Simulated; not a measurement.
The input:

```
crystal:
  lattice:
    - [3.9754282375, 0.0, 0.0]
    - [0.0, 3.9754282375, 0.0]
    - [0.0, 0.0, 8.885926959]
  atoms:
    - { symbol: Sr, position: [0.5, 0.0, 0.7006525562] }
    - { symbol: Sr, position: [0.0, 0.5, 0.2993474438] }
    - { symbol: Ag, position: [0.0, 0.0, 0.0] }
    - { symbol: Ag, position: [0.5, 0.5, 0.0] }
    - { symbol: B, position: [0.0, 0.5, 0.8584286692] }
    - { symbol: B, position: [0.5, 0.0, 0.1415713308] }
basis:
  ecutwfc: 420
kpoints:
  mp_grid: { grid: [10, 10, 4] }
  band_path:
    path:
      - [[0.0, 0.0, 0.0], [0.0, 0.5, 0.0], [0.5, 0.5, 0.0], [0.0, 0.0, 0.0], [0.0, 0.0, 0.5], [0.0, 0.5, 0.5], [0.5, 0.5, 0.5], [0.0, 0.0, 0.5]]
      - [[0.0, 0.5, 0.0], [0.0, 0.5, 0.5]]
      - [[0.5, 0.5, 0.0], [0.5, 0.5, 0.5]]
    npoints: 14
hamiltonian:
  xc: pbe
scf:
  occupations: { method: gaussian, width: 0.1 }
  n_extra_bands: 15
output:
  forces: true
  stress: true
  eigenvalues: true
  populations: true
  dos: { projected: true, de: 0.02, nscf_kmesh: { grid: [12, 12, 5] } }
  bader: true
  write_density: true
  write_potential: true
  elf: true
  volumetric_format: npy
```

Run as:
```bash
dft run input.yaml --threads 1 --pin off --max-ram 2560MiB --backend cpu --events-out ev --progress --plain --runs-dir out
```

What will the band structure and density of states look like? The path is Γ–X–M–Γ–Z–R–A–Z|X–R|M–A.

A metal: 4 bands cross the Fermi level along this path. Bands cross the Fermi level on Γ–X, X–M, M–Γ, Γ–Z, Z–R, R–A, A–Z and X–R, and not on M–A. At R the nearest levels lie 2.24 eV below and 0.48 eV above the Fermi level. The density of states at the Fermi level is about 3.5 per eV and cell (mean within 0.25 eV), or 0.59 per atom.

The structure is an invented one, so it need not be a known or stable phase.

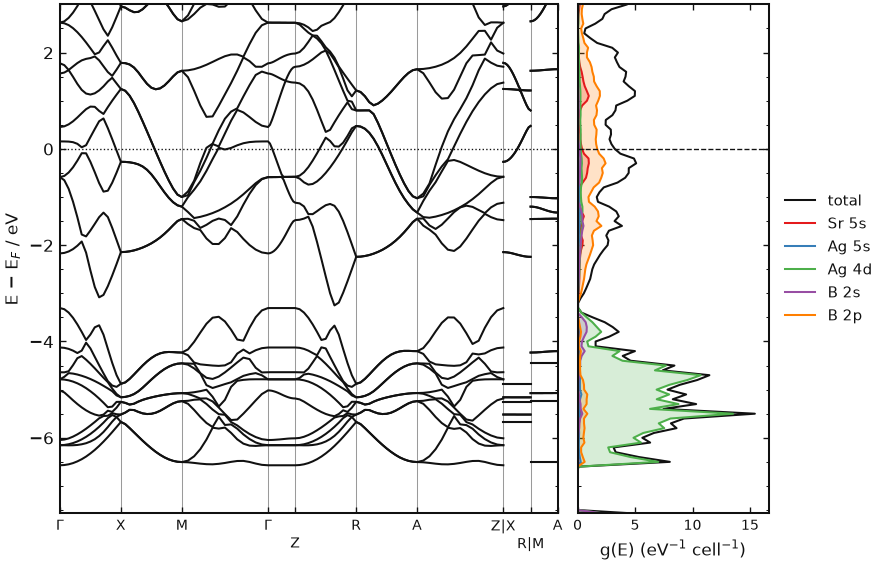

Band structure and density of states. Energies are counted from the Fermi level. The partial curves are projected on Löwdin-orthogonalised atomic shells; they sum to less than the total at higher energies, where shells without a projector contribute.

Timing: the PBE single point behind this (6 atoms in its input) took 1.9 min (wall time) on one thread of Intel Xeon Platinum 8259CL (Skylake/Cascade Lake), with a peak memory of 0.8 GiB. The host was shared with other jobs. The program was a development build.
